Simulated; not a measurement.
BN: single-point calculation

The run: single-point calculation of BN (F-43m, 2 atoms in the cell). Method and program: DFT, PBE, plane waves, PAW, no spin polarisation.

The structure derives from an entry of the Crystallography Open Database. Some settings of this run were made unusual or wrong on purpose. Figures and captions count atoms from 1; the log counts them from 0 in places.

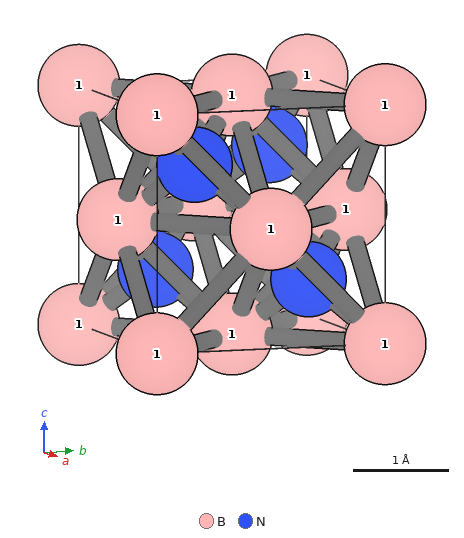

Figure 1. The structure as given in the input (ball-and-stick view of the cell 4 times as large as that of the calculation, set on its symmetry axes, seen slightly off an axis; atoms are numbered from 1 in the order of the input). An atom can appear more than once, as a periodic image. Near neighbours in the periodic cell (some may lie outside the picture): B has 12 B at 1.79 Å and 4 N at 1.10 Å; N has 4 B at 1.10 Å.

Input
```yaml
crystal:
  lattice:
    - [0.0, 1.26863988, 1.26863988]
    - [1.26863988, 0.0, 1.26863988]
    - [1.26863988, 1.26863988, 0.0]
  atoms:
    - { symbol: B, position: [0.0, 0.0, 0.0] }
    - { symbol: "N", position: [0.75, 0.75, 0.75] }
basis:
  ecutwfc: 420
  ecutrho_ratio: 4
kpoints:
  mp_grid: { grid: [16, 16, 16] }
hamiltonian:
  xc: pbe
scf:
  occupations: { method: gaussian, width: 0.05 }
  max_iter: 100
output:
  forces: true
  stress: true
```

Run as:
```bash
dft run input.yaml --threads 4 --pin off --max-ram 7168MiB --backend cpu --events-out ev --progress --plain --runs-dir out
```

What the program printed
```
Engine: dft, aarch64-unknown-linux-gnu
Pseudopotentials: kind: paw
Pseudopotential: B, paw, valence charge 3, recommended cutoff 420 eV (normal), B.paw
Pseudopotential: N, paw, valence charge 5, recommended cutoff 420 eV (normal), N.paw
Functional definition: PBE
  parameter kappa = 0.804
  parameter beta = 0.06672455060314922
  exchange = pbe_x(kappa = kappa, mu = beta*pi^2/3)
  correlation = pbe_c(beta = beta)
Crystal: 2 atoms, lattice volume = 4.084 Å³
Basis set: ecut = 420 eV, 65 PW (Γ), exchange–correlation on 24×24×24 points (8 copies of the dense FFT grid, shifted against one another)
Bands: 8, of which v1, the nominal top of the filled ones, is band 4 counted from 1 (3 counted from 0)
Symmetry: 24 space group operations
Space group: F-43m (ITA 216), of the structure as read, at distance tolerance 1.6e-5 Å
k-points: 145 of 4096 (time reversal used)
Non-local potential: B, projectors of the file, l = 0: 2, l = 1: 2, l = 2: 1
Non-local potential: N, projectors of the file, l = 0: 2, l = 1: 2, l = 2: 1
PAW form: soft (Blöchl's): semilocal exchange-correlation on the pseudo side does not see the compensation charge
PAW one-centre angular grid: B, 110 points (default); XC on 64 Gauss nodes
PAW one-centre angular grid: N, 110 points (default); XC on 64 Gauss nodes
Initial density: superposition of atomic densities (neutral atoms: chi_scale 0, normalization atom), corrected by the library's trained network
Initial wavefunctions: pseudopotential atomic-orbital guess
Functional: x = pbe(κ = 0.804, μ = 0.2195149727645171), c = pbe(β = 0.06672455060314922)
SCF iter   1: F=—  HF=-516.161530 eV  |F-HF|=—  |Δ(HF+E_count)|=         —  Δρ=5.44e-1  dr2=4.56e0  ethr=1.77e-3  ⟨swp⟩=4.1  Hψ=7464  notcnv=0
preconditioner: auto → none  [insulator: Δε(μ)=4.102 eV  Ē_g=39.563 eV  σ=0.050 eV  W_gap=1.00  n_scr=0 (ndim 8)  ℏωp=52.0 eV  f_vac=0.001  D(μ)=0.00/eV (n_scr^D=0)  ε∞_Penn≈2.7]
SCF iter   2: F=—  HF=-514.710673 eV  |F-HF|=—  |Δ(HF+E_count)|=    1.45e0  Δρ=1.52e-1  dr2=2.82e-1  ethr=1.77e-3  ⟨swp⟩=3.2  Hψ=4035  notcnv=0
SCF iter   3: F=—  HF=-514.728777 eV  |F-HF|=—  |Δ(HF+E_count)|=   1.81e-2  Δρ=3.14e-2  dr2=7.78e-3  ethr=1.77e-3  ⟨swp⟩=3.9  Hψ=2572  notcnv=0
SCF iter   4: F=—  HF=-514.739606 eV  |F-HF|=—  |Δ(HF+E_count)|=   1.08e-2  Δρ=1.28e-3  dr2=1.27e-5  ethr=9.73e-5  ⟨swp⟩=3.1  Hψ=2241  notcnv=0
SCF iter   5: F=—  HF=-514.739603 eV  |F-HF|=—  |Δ(HF+E_count)|=   2.42e-6  Δρ=1.17e-4  dr2=1.48e-7  ethr=1.59e-7  ⟨swp⟩=2.3  Hψ=1714  notcnv=0
SCF iter   6: F=-514.739604 eV  HF=-514.739604 eV  |F-HF|=1.25e-9  |Δ(HF+E_count)|=   1.01e-7  Δρ=1.55e-5  dr2=1.67e-9  ethr=1.25e-9  ⟨swp⟩=4.6  Hψ=3585  notcnv=0
SCF 1 converged in 6 iterations: F = -514.739604 eV  dr2 = 1.67e-9
  greatest PAW one-centre occupation: 0.966 electrons in one spin orbital (limit 2), on the N atom at site 1 (counted from 0), in its partial waves of l = 0
```

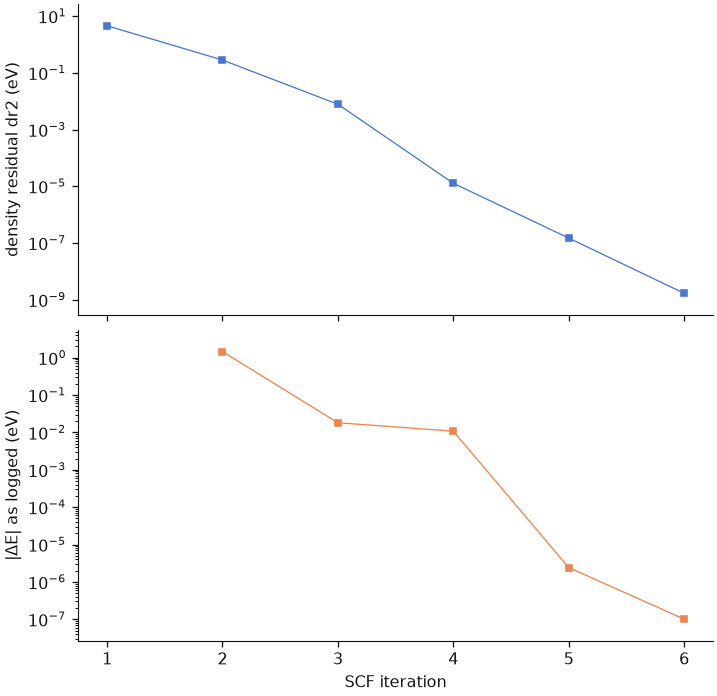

Figure 2. Convergence of the self-consistent field: density residual dr2 and size of the energy change against the SCF iteration. The residual falls at every step.

```
SCF converged after 6 iterations
Free energy (F): -514.739604 eV
Harris-Foulkes:  -514.739604 eV  (|F-HF|=1.25e-9)
Internal energy: -514.739604 eV  (E = F + TS)
E sigma→0 (E₀):  -514.739604 eV
Fermi energy:    41.344232 eV
--- Per-component energies (eV) ---
  E_band       = 177.273562
  E_kinetic    = 277.228997
  E_local      = -64.846131  (includes V_loc(G=0)·N_el)
  E_nonlocal   = 87.000469
  E_hartree    = 26.156641
  E_xc         = -110.629099
  E_vxc        = -138.429688  (∫ρ·V_xc dr)
  E_paw        = -219.040598  (= ΣΔE_a)
  E_vpaw       = -35.993703  (= ΣTr[D̂ρ^β])
  E_aug_tail   = 0.000152  (compensation charges beyond the density's cutoff)
  E_ewald      = -510.610036
  E_smearing   = -0.000000  (= −TS)
  E_closure    = -0.000000  (closes the sum)
  Σ components = -514.739604   (vs F -514.739604, Δ=0.00e0)
--- Forces (eV/Å), atoms counted from 1 ---
  atom   1  B     -0.00000000    -0.00000000     0.00000000
  atom   2  N     -0.00000000     0.00000000    -0.00000000
  max |Σ_I F_I| component: 8.88e-16 eV/Å
--- Stress (GPa, compression-positive) ---
     2550.495725       0.000000      -0.000000
        0.000000    2550.495725       0.000000
       -0.000000       0.000000    2550.495725
  P = ⅓ Tr σ = 2550.4957 GPa (25504.957 kbar)
```

What the run reported

```tsv
quantity	value
outcome	converged
space group (tolerance 0.01 Å)	F-43m (216)
electrons treated	8
free energy	−514.7396 eV
Fermi energy	41.344 eV
pressure	2550.50 GPa
largest force (length of the vector)	under 0.001 eV/Å
hardware	4 threads of Arm Neoverse V2, 24 GiB of memory available, shared host
peak memory	0.24 GiB
```

Diagnosis

A setting was made wrong on purpose: a lattice far too small (`crystal.lattice`). The atoms are squeezed together and the pressure is enormous. The program still converged, but the numbers can't be taken as results for the intended system.

The run behind this (2 atoms in its input) took 0.34 s (wall time) on 4 threads of Arm Neoverse V2. The machine was shared with other jobs. The program was a development build.
